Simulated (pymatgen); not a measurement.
# ScF₃ seen with X-rays and with neutrons

ScF₃ in the cubic space group Pm3̄m; a = 4.012 Å. The two patterns below are simulations from the same structure, for Cu Kα₁ radiation (1.5406 Å) and neutrons of 2.0775 Å (without magnetic scattering). The axis Q = 4π sin θ/λ doesn’t depend on the wavelength, so lines of the same planes stand at the same place.

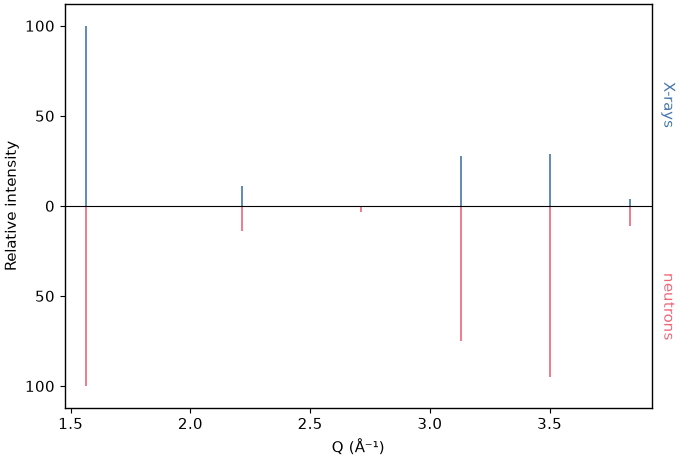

(100), at d = 4.013 Å, is the strongest line with both in the range shown. (210) goes from 29 % with X-rays to 95 % with neutrons. X-rays scatter from electrons, so Sc with 21 of them outweighs F with 9, and the atoms' scattering falls off towards high Q. Neutrons scatter from nuclei, without such a fall-off, and with scattering lengths that have nothing to do with the number of electrons: 12.3 fm for Sc and 5.7 fm for F. The X-ray pattern was computed with B factors of 1.2 to 1.9 Å², the neutron pattern with the atoms at rest. Both patterns are scaled to their strongest line in the range shown; lines under about 2 % are missing.

Run times and hardware (pymatgen, ScF3), all on 1 thread of Arm Neoverse V2, shared host:

| run | wall time |
| --- | --- |
| X-ray powder pattern | 1.2 s |
| neutron powder pattern | 1.3 s |
